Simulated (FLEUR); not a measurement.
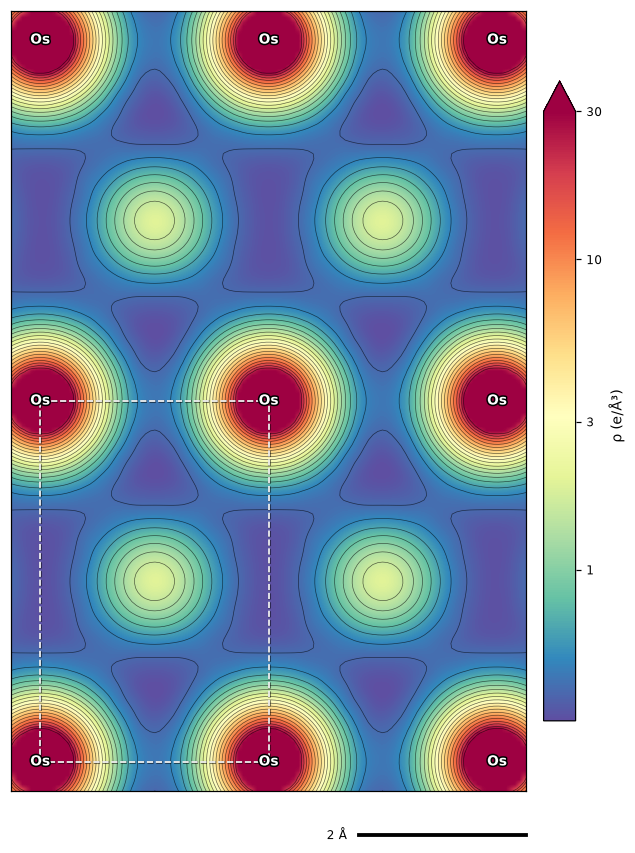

Figure 1: Os. Total electron density on the (010) plane of the conventional cell.

Space group P6₃/mmc.

These are results of Kohn-Sham DFT of a periodic cell, MJW, all-electron (FLEUR), not measurements.

```cif
data_structure
_symmetry_space_group_name_H-M 'P 1'
_symmetry_Int_Tables_number 1
_cell_length_a 2.7341
_cell_length_b 2.7341
_cell_length_c 4.3197
_cell_angle_alpha 90.000
_cell_angle_beta 90.000
_cell_angle_gamma 120.000
_cell_volume 27.96
loop_
_atom_site_label
_atom_site_type_symbol
_atom_site_fract_x
_atom_site_fract_y
_atom_site_fract_z
_atom_site_occupancy
Os1 Os 0.66667 0.33333 0.75000 1
Os2 Os 0.33333 0.66667 0.25000 1
```

Question: Read the bonding off the picture.

Answer:
- The plane passes through Os nuclei.
- Atoms just off the plane (Os, 0.8 Å away) can leave unmarked features too.
- Os–Os (2.73 Å): ρ is about 0.45 e/Å³ halfway.
- Between the atoms the lowest density in this plane is 0.33 e/Å³.

Time and hardware: the MJW band structure behind this (2 atoms in its input) needed 20 s of wall time on one thread of Intel Xeon at 2.6 GHz (Ice Lake). Command: `inpgen -f crystal.txt -profile fastHighL; fleur; fleur (bands)`. The host was shared with other jobs, which can slow a run.
